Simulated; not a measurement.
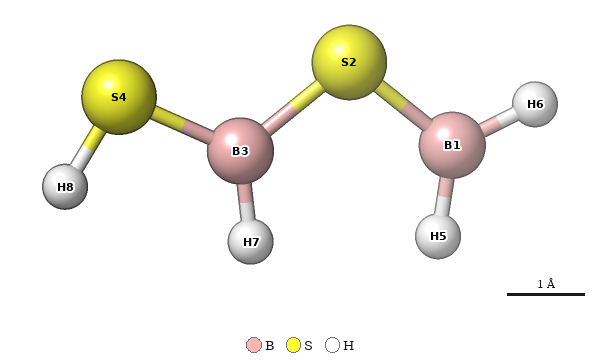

Figure 1. The starting structure (ball-and-stick view, seen at a tilt; atoms are numbered from 1 in the order of the input). Bond lengths as drawn: B–H 1.21 Å, B–S 1.79 to 1.83 Å and H–S 1.36 Å.

**Run report: B2H4S2, geometry relaxation**

The run: geometry relaxation of B2H4S2, SMILES BSBS. Method and program: RKS PBE0-D4/def2-TZVP.

The geometry: PBE-D4/def2-SVP start. Figures and captions count atoms from 1; the log counts them from 0 in places.

### Input
```yaml
crystal:
  periodic: [false, false, false]
  atoms:
    - {symbol: B, position_ang: [-0.351333, 1.775987, -0.716847]}
    - {symbol: S, position_ang: [-0.291913, 0.923656, 0.863955]}
    - {symbol: B, position_ang: [0.168949, -0.784187, 0.384256]}
    - {symbol: S, position_ang: [0.306514, -1.992253, 1.702100]}
    - {symbol: H, position_ang: [-0.109161, 1.189947, -1.749413]}
    - {symbol: H, position_ang: [-0.646614, 2.951039, -0.675089]}
    - {symbol: H, position_ang: [0.369124, -1.074825, -0.772946]}
    - {symbol: H, position_ang: [0.646534, -3.046564, 0.908084]}
basis:
  gaussian: {orbitals: def2-TZVP}
hamiltonian: {xc: pbe0, dispersion: d4}
relax: {f_tol: 0.005, max_steps: 150}
```

Run as:
```bash
dft run in.yaml --threads 2 --pin off --events-out ev --progress --plain --max-ram 4352MiB
```

### What the program printed
```
Functional definition: PBE0
  name "PBE0"
  cite "Adamo & Barone, J. Chem. Phys. 110, 6158 (1999) doi:10.1063/1.478522"
  cite "Perdew, Burke & Ernzerhof, Phys. Rev. Lett. 77, 3865 (1996) doi:10.1103/PhysRevLett.77.3865"
  parent pbe
  parameter a = 0.25
  parameter kappa = 0.804
  parameter beta = 0.06672455060314922
  exchange = (1 - a)*pbe_x(kappa = kappa, mu = beta*pi^2/3) + a*exact_x
  correlation = pbe_c(beta = beta)
1056 factors; their error is unknown
mean field evaluation 1: about -23079.5613 eV, gradient 2.4e1 eV
mean field evaluation 2: about -23079.5194 eV, gradient 2.5e1 eV
mean field evaluation 4: about -23081.4596 eV, gradient 1.3e0 eV
mean field evaluation 8: about -23081.4657 eV, gradient 3.2e-2 eV
mean field evaluation 16: about -23081.5070 eV, gradient 2.9e-5 eV
mean field -23081.50700176 eV, -848.2297371072 hartree, gradient 2.8e-5 eV, S^2 0.000000; 0 other end points of the search recorded, 0 dependent functions left out
the calculation of the forces begins
reference -23081.50703314 eV, -848.2297382606 hartree; 23, 23 occupied and 137, 137 virtual orbitals, 1056 factors
relax step   1: F+E_penalty+E_count = -23081.65992521 eV  Δ(F+E_penalty+E_count) = +0.000e0 eV  max|allowed force component| = 5.410e-1 eV/Å  Δτ_max = 0.0000 Å  (27 SCF iters, accepted)
these checks for a lower state are left out or cut short: starts, cluster_reference, orbital_swaps, neighbouring_geometries, increment
1056 factors; their error is unknown
mean field -23081.53142125 eV, -848.2306345069 hartree, gradient 2.2e-5 eV, S^2 0.000000; 0 other end points of the search recorded, 0 dependent functions left out
the calculation of the forces begins
reference -23081.53145251 eV, -848.2306356560 hartree; 23, 23 occupied and 137, 137 virtual orbitals, 1056 factors
relax step   2: F+E_penalty+E_count = -23081.68481896 eV  Δ(F+E_penalty+E_count) = -2.489e-2 eV  max|allowed force component| = 2.331e-1 eV/Å  Δτ_max = 0.0258 Å  (31 SCF iters, accepted)
these checks for a lower state are left out or cut short: starts, cluster_reference, orbital_swaps, neighbouring_geometries, increment
1056 factors; their error is unknown
mean field -23081.53017509 eV, -848.2305887116 hartree, gradient 2.1e-5 eV, S^2 0.000000; 0 other end points of the search recorded, 0 dependent functions left out
the calculation of the forces begins
reference -23081.53020630 eV, -848.2305898584 hartree; 23, 23 occupied and 137, 137 virtual orbitals, 1056 factors
relax step   3: F+E_penalty+E_count = -23081.68387976 eV  Δ(F+E_penalty+E_count) = +9.392e-4 eV  max|allowed force component| = 2.204e-1 eV/Å  Δτ_max = 0.0383 Å  (30 SCF iters, rejected (line search))
these checks for a lower state are left out or cut short: starts, cluster_reference, orbital_swaps, neighbouring_geometries, increment
1056 factors; their error is unknown
mean field evaluation 32: about -23081.4904 eV, gradient 7.3e-1 eV
mean field -23081.53482272 eV, -848.2307595088 hartree, gradient 2.2e-5 eV, S^2 0.000000; 0 other end points of the search recorded, 0 dependent functions left out
the calculation of the forces begins
reference -23081.53485393 eV, -848.2307606555 hartree; 23, 23 occupied and 137, 137 virtual orbitals, 1056 factors
relax step   4: F+E_penalty+E_count = -23081.68849845 eV  Δ(F+E_penalty+E_count) = -3.679e-3 eV  max|allowed force component| = 5.031e-3 eV/Å  Δτ_max = 0.0104 Å  (31 SCF iters, accepted)
these checks for a lower state are left out or cut short: starts, cluster_reference, orbital_swaps, neighbouring_geometries, increment
1056 factors; their error is unknown
mean field -23081.53480382 eV, -848.2307588143 hartree, gradient 1.8e-5 eV, S^2 0.000000; 0 other end points of the search recorded, 0 dependent functions left out
the calculation of the forces begins
reference -23081.53483502 eV, -848.2307599608 hartree; 23, 23 occupied and 137, 137 virtual orbitals, 1056 factors
relax step   5: F+E_penalty+E_count = -23081.68850533 eV  Δ(F+E_penalty+E_count) = -6.880e-6 eV  max|allowed force component| = 1.970e-3 eV/Å  Δτ_max = 0.0022 Å  (23 SCF iters, accepted)
```

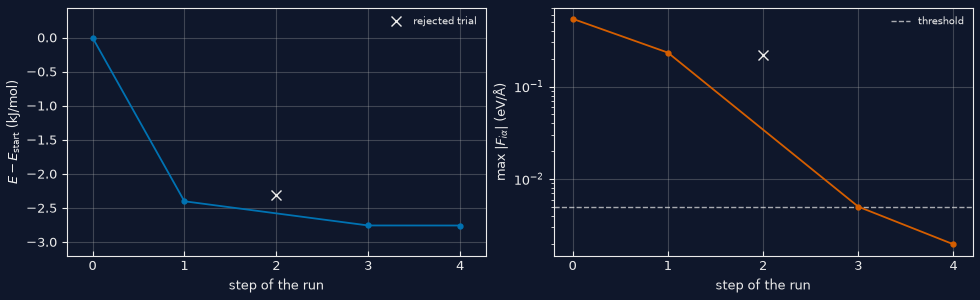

Figure 2. Progress of the relaxation, step by step (the first geometry is step 0 here and step 1 in the log).

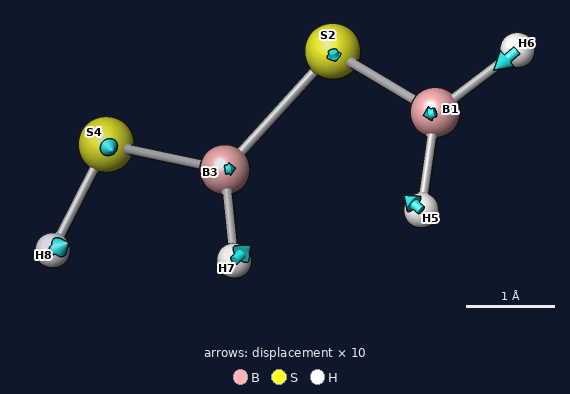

Figure 3. The starting structure with the displacements as teal arrows, magnified 10 times (ball-and-stick view, seen at a tilt). The two geometries are laid on each other by the best rigid fit. The atom that moves furthest after the best rigid fit is H6 (0.037 Å). Largest moves by element: H 0.037 Å, S 0.025 Å, B 0.016 Å. Distances before and after: B1–H5 1.212 → 1.191 Å, S4–H8 1.363 → 1.343 Å, S2–B3 1.833 → 1.815 Å, B1–S2 1.797 → 1.784 Å. The energy falls by 2.76 kJ/mol in 4 geometry steps. The largest force component goes from 0.54 to 0.002 eV/Å. The line search rejected the trial step at point 2 (counted from 0) and went back. (Atoms are counted from 1 in the order of the input.)

```
1056 factors; their error is unknown
mean field -23081.53480382 eV, -848.2307588143 hartree, gradient 1.8e-5 eV, S^2 0.000000; 1 other end points of the search recorded, 0 dependent functions left out
the calculation of the forces begins
reference -23081.53483502 eV, -848.2307599608 hartree; 23, 23 occupied and 137, 137 virtual orbitals, 1056 factors
Total energy: -23081.68853653 eV, -848.2364083871 hartree
Atom 0 at    -0.346068     1.761916    -0.711410 Å, force    -0.000395     0.001938     0.000075 eV/Å
Atom 1 at    -0.302453     0.914303     0.857663 Å, force     0.000287    -0.000847    -0.001822 eV/Å
Atom 2 at     0.158429    -0.775839     0.382141 Å, force    -0.000284     0.000397     0.001970 eV/Å
Atom 3 at     0.316335    -1.981910     1.681771 Å, force     0.000219    -0.000258    -0.000401 eV/Å
Atom 4 at    -0.100173     1.182691    -1.722072 Å, force     0.000307    -0.001173     0.000546 eV/Å
Atom 5 at    -0.630726     2.918993    -0.683831 Å, force    -0.000177     0.000593    -0.000074 eV/Å
Atom 6 at     0.346089    -1.058537    -0.756978 Å, force    -0.000067    -0.000183    -0.000053 eV/Å
Atom 7 at     0.650668    -3.018816     0.896816 Å, force     0.000109    -0.000466    -0.000241 eV/Å
Dipole moment:     0.077932    -0.258196    -0.144634 e Å
```

### Trajectory as extended XYZ (Å, eV, eV/Å), 5 frames, from step=1 to step=5
```
8
Properties=species:S:1:pos:R:3:forces:R:3 step=1 energy=-23081.65992
B    -0.3513    1.7760   -0.7168   -0.0079   0.0683  -0.1072
S    -0.2919    0.9237    0.8640    0.0810  -0.1993  -0.3608
B     0.1689   -0.7842    0.3843    0.0074   0.0249  -0.1471
S     0.3065   -1.9923    1.7021    0.1082  -0.1890  -0.5410
H    -0.1092    1.1899   -1.7494   -0.0966   0.2403   0.4214
H    -0.6466    2.9510   -0.6751    0.1183  -0.4559  -0.0439
H     0.3691   -1.0748   -0.7729   -0.0865   0.1247   0.4764
H     0.6465   -3.0466    0.9081   -0.1240   0.3859   0.3023
8
Properties=species:S:1:pos:R:3:forces:R:3 step=2 energy=-23081.68482
B    -0.3457    1.7673   -0.7140   -0.0261   0.0036   0.0268
S    -0.2991    0.9187    0.8616    0.0357  -0.1017  -0.1873
B     0.1579   -0.7798    0.3807    0.0219   0.0390   0.0435
S     0.3133   -1.9860    1.6892    0.0314  -0.0566  -0.2331
H    -0.1036    1.1863   -1.7310   -0.0200   0.0619   0.1196
H    -0.6359    2.9285   -0.6815    0.0425  -0.1236  -0.0148
H     0.3534   -1.0627   -0.7628   -0.0356   0.0299   0.1306
H     0.6518   -3.0294    0.9019   -0.0498   0.1474   0.1148
8
Properties=species:S:1:pos:R:3:forces:R:3 step=3 energy=-23081.68388 accepted=F
B    -0.3631    1.7580   -0.7135    0.1461   0.0207   0.0501
S    -0.2869    0.9176    0.8587    0.0313   0.0111  -0.0023
B     0.1939   -0.7676    0.3848   -0.2204  -0.0498   0.0252
S     0.2985   -1.9861    1.6794    0.0510   0.0435   0.0083
H    -0.1121    1.1806   -1.7222   -0.0315  -0.0273  -0.0350
H    -0.6356    2.9167   -0.6843   -0.0717   0.0130  -0.0057
H     0.3661   -1.0531   -0.7546    0.0811   0.0069  -0.0253
H     0.6314   -3.0233    0.8959    0.0142  -0.0180  -0.0154
8
Properties=species:S:1:pos:R:3:forces:R:3 step=4 energy=-23081.68850
B    -0.3464    1.7630   -0.7118    0.0011  -0.0050   0.0021
S    -0.3018    0.9139    0.8565    0.0002  -0.0007   0.0004
B     0.1591   -0.7767    0.3817   -0.0012   0.0041   0.0002
S     0.3159   -1.9820    1.6823    0.0002   0.0004  -0.0020
H    -0.1011    1.1844   -1.7230    0.0005  -0.0004  -0.0004
H    -0.6312    2.9199   -0.6828   -0.0002   0.0005  -0.0005
H     0.3474   -1.0600   -0.7572   -0.0005   0.0003   0.0004
H     0.6503   -3.0197    0.8984    0.0000   0.0008  -0.0003
8
Properties=species:S:1:pos:R:3:forces:R:3 step=5 energy=-23081.68850
B    -0.3461    1.7619   -0.7114   -0.0004   0.0019   0.0001
S    -0.3025    0.9143    0.8577    0.0003  -0.0008  -0.0018
B     0.1584   -0.7758    0.3821   -0.0003   0.0004   0.0020
S     0.3163   -1.9819    1.6818    0.0002  -0.0003  -0.0004
H    -0.1002    1.1827   -1.7221    0.0003  -0.0012   0.0005
H    -0.6307    2.9190   -0.6838   -0.0002   0.0006  -0.0001
H     0.3461   -1.0585   -0.7570   -0.0001  -0.0002  -0.0001
H     0.6507   -3.0188    0.8968    0.0001  -0.0005  -0.0002
```

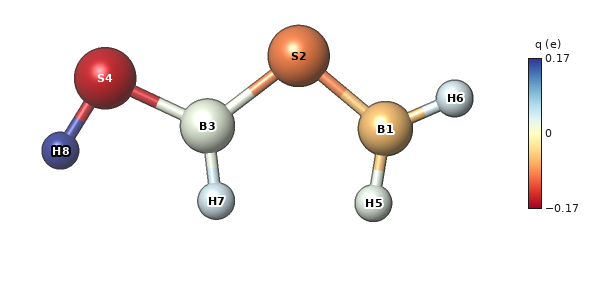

Figure 4. Mulliken charges, as the colour of each atom (ball-and-stick view, seen on its broad side; atoms are numbered from 1 in the order of the input). By element: B −0.05 to +0.02, S −0.15 to −0.09 and H +0.02 to +0.17 e.

### Results in brief

```tsv
quantity	value
outcome	converged
total energy	−23081.6885 eV
mean-field energy	−23081.5348 eV
dispersion energy	−0.1537 eV
SCF solution under orbital rotations	stable
largest force (length of the vector) at the end	0.002 eV/Å
dipole moment	1.47 D
hardware	2 threads of Intel Xeon @ 3.00GHz, 15 GiB of memory available, shared host
wall time	16 s (CPU time 30 s)
peak memory	0.36 GiB
```
